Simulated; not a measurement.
# Cost against accuracy in the optics of KF (Carobbiite), part 2 of 2

Settings are changed, step by step, from a base run on KF (Carobbiite).

DFT, PBE, plane-wave PAW, default files, scalar-relativistic, independent-particle optical response without local fields.

So far. Step 4 (Hybrid HSE06): Against “base functional on a coarse mesh, 7×7×7”: ε∞ goes from 2.02 to 1.82 and the least direct gap goes from 6.18 to 8.18 eV, at 158 times that run's time. Step 5 (Functional LDA): ε∞ goes from 2.11 to 2.17, the least direct gap goes from 6.18 to 5.81 eV, the onset goes from 6.18 to 5.81 eV and the main peak goes from 18.8 to 18.3 eV, at about the same cost.

In doubt: masses and optical values from hybrid runs of this build are listed as unsure, which bears on optical spectra.

### 6. Functional r2SCAN (continued)

Level of this step: DFT, r2SCAN, plane-wave PAW, default files, scalar-relativistic, independent-particle optical response without local fields.

The Im ε has structure finer than the step of the table below, so its rows give means over 1 eV, whole bins alone (the curve runs from 0 to 20 eV). Peaks (eV: height): base run 10.4: 2.06, 11.8: 1.67, 13.6: 1.42, 15.1: 1.10, 15.9: 0.826, 18.8: 3.30; functional r2SCAN 11.0: 1.80, 12.7: 1.72, 14.6: 1.25, 16.1: 0.816, 17.0: 0.804, 19.6: 2.84.

The runs together. Im ε against photon energy; means over each step:

```
photon energy (eV)  base run  functional r2SCAN
                 5         0                  0
                 6    0.0622                  0
                 7     0.405              0.161
                 8     0.603              0.423
                 9      1.14              0.733
                10      1.66               1.21
                11     0.845               1.39
                12      1.16              0.604
                13      1.03               1.02
                14     0.740              0.928
                15     0.529              0.688
                16     0.671              0.418
                17     0.416              0.672
                18      1.19              0.435
                19      2.63               1.64
```

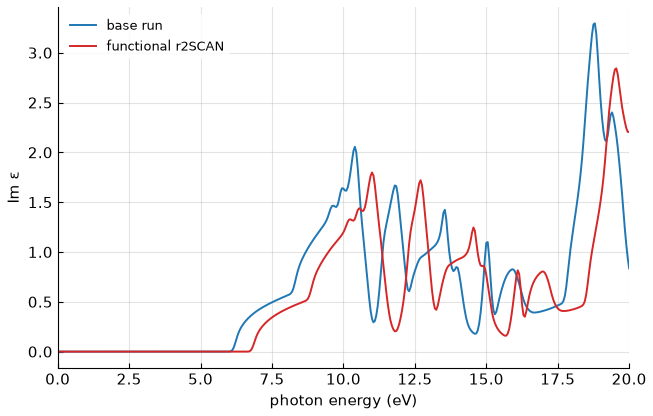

Im ε, plotted against photon energy.

ε∞ goes from 2.11 to 2.01, the least direct gap goes from 6.18 to 6.83 eV and the onset goes from 6.18 to 6.83 eV, at 1.7 times the base run's time.

### 7. Static response with local fields, r2SCAN

Perturbation theory gives the static response with local fields and the functional's kernel, and it needs no empty bands.

This step: DFT, r2SCAN, plane-wave PAW, default files, scalar-relativistic, static field response by perturbation theory with local fields.

Input file input.yaml:

```yaml
crystal:
  lattice:
    - [0.0, 2.67185, 2.67185]
    - [2.67185, 0.0, 2.67185]
    - [2.67185, 2.67185, 0.0]
  atoms:
    - { symbol: K, position: [0.0, 0.0, 0.0] }
    - { symbol: F, position: [0.5, 0.5, 0.5] }
kpoints:
  mp_grid: { grid: [7, 7, 7] }
scf:
  occupations: { method: fixed }
hamiltonian:
  xc: r2scan
  pseudopotentials: { kind: paw }
dielectric: {}
```

On the command line:

```sh
$ dft run input.yaml --threads 4 --pin off --max-ram 8192MiB --backend cpu --events-out ev --progress --plain --runs-dir out
```

Numbers of over 12 decimals in the logs are rounded to 6 here.

Log:

```text
[...]
Crystal: 2 atoms, lattice volume = 38.148 Å³
Basis set: ecut = 500 eV, 941 PW (Γ), exchange–correlation on 120×120×120 points (64 copies of the dense FFT grid, shifted against one another)
Bands: 12, of which v1, the nominal top of the filled ones, is band 8 counted from 1 (7 counted from 0)
[...]
k-points: 40 of 343 (irreducible under 8 space group operations, time reversal used)
[...]
SCF 1 converged in 7 iterations: F = -2355.190853 eV  dr2 = 1.90e-11
[...]
DFPT response loops at Γ: preconditioner auto → none (the input reference at scf.mixing.eps_inf says where Resta's filter doesn't serve); β = 0.50; Broyden in place of MSR1
SCF converged after 7 iterations
Free energy (F): -2355.190853 eV
[...]
Fermi energy:    0.915819 eV
[...]
ε∞ (high-frequency dielectric tensor):
[...]
```

The job ended after 2.9 s (4 threads of Intel Xeon Platinum 8375C at 2.90GHz (Ice Lake), shared host; peak memory 0.68 GiB).

Numbers from this step:

- electronic dielectric constant ε∞, mean over x, y and z (by symmetry where fewer were run): 1.926

ε∞ with local fields:

```
1.93 0.00 0.00
0.00 1.93 0.00
0.00 0.00 1.93
```

Diagonal elements. Born, by row:

```
atom  Z*xx (e)  Z*yy (e)  Z*zz (e)
  K1      1.13      1.13      1.13
  F2     -1.13     -1.13     -1.13
```

The ε∞ with local fields is isotropic, 1.93.

### 8. The ladder

Missteps, static runs and runs along another axis are left out of this table.

Times are for 4 threads of Intel Xeon Platinum 8375C at 2.90GHz (Ice Lake), shared host. The series side by side:

```
no.                                                        run  electronic dielectric constant ε∞, mean over x, y and z (by symmetry where fewer were run)  least direct gap on the mesh (eV)     time  memory (GiB)
  1                                                   spectrum                                                                                       2.105                              6.181    2.4 s          0.57
  2  base functional on a coarse mesh, 7×7×7 (k not converged)                                                                                       2.018                              6.181   0.99 s          0.32
  3                             hybrid HSE06 (k not converged)                                                                                       1.816                              8.180  2.6 min          0.98
  4                                             functional LDA                                                                                       2.167                              5.808    2.3 s          0.57
  5                                          functional r2SCAN                                                                                       2.010                              6.830    3.9 s          0.68
```

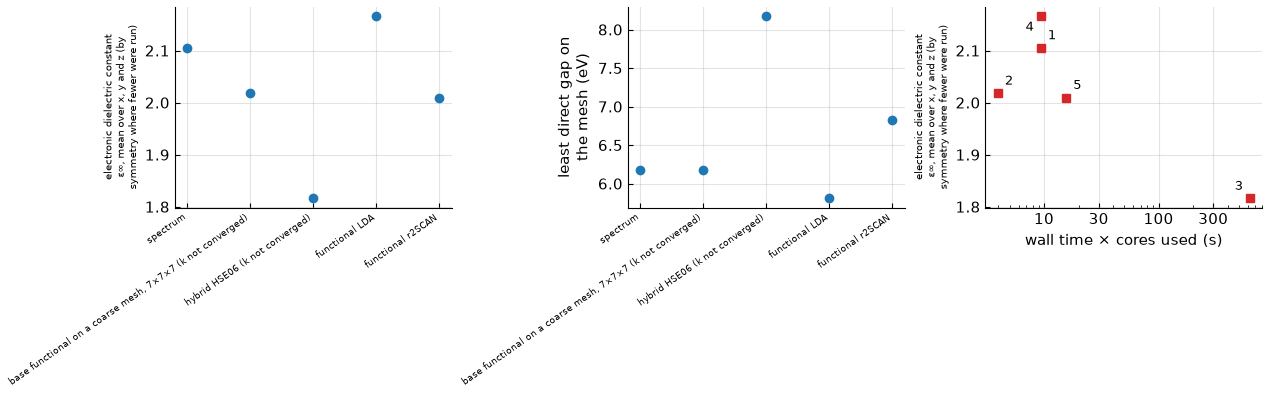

The series as plots; the last panel sets the first result against cost, with the runs numbered as in the table.

### 9. Results

```
electronic dielectric constant ε∞, mean over x, y and z (by symmetry where fewer were run) (independent particles)                     : 2.11
absorption onset, first axis (α over 10⁴ cm⁻¹, or the direct gap if that lies higher)                                                  : 6.18 eV
main peak of Im epsilon, first axis                                                                                                    : 18.8 eV
electronic dielectric constant ε∞, mean over x, y and z (by symmetry where fewer were run) (static response with local fields, r2SCAN) : 1.93
```

**Reading.** ε∞ moves most in “hybrid HSE06, against base functional on a coarse mesh, 7×7×7” (-10 %), “functional r2SCAN” (-5 %) and “functional LDA” (+3 %). Absorption passes 10⁴ cm⁻¹ from the direct gap on, 6.18 eV, in the ultraviolet, so the visible is passed. Across the runs of step 8 the electronic dielectric constant ε∞, mean over x, y and z (by symmetry where fewer were run) runs from 1.82 (hybrid HSE06 (k not converged)) to 2.17 (functional LDA), while the wall time spans a factor of 158. In the base spectrum excitons and phonon-assisted transitions are missing, and so are local fields; PBE gaps are as a rule too small, which pulls the onset down and ε∞ up. In the base run ε includes the program's bounded estimate of what the bands above those summed add.

[Logs are printed without paths, hosts, clocks, repeated set-up lines and the standing remarks that a program may print on its own settings, such as how far it seeks lower states.]

[Hosts, paths, dates, database ids (printed as entryN), source tags and the programs' standing remarks are cut or masked in the printed files.]
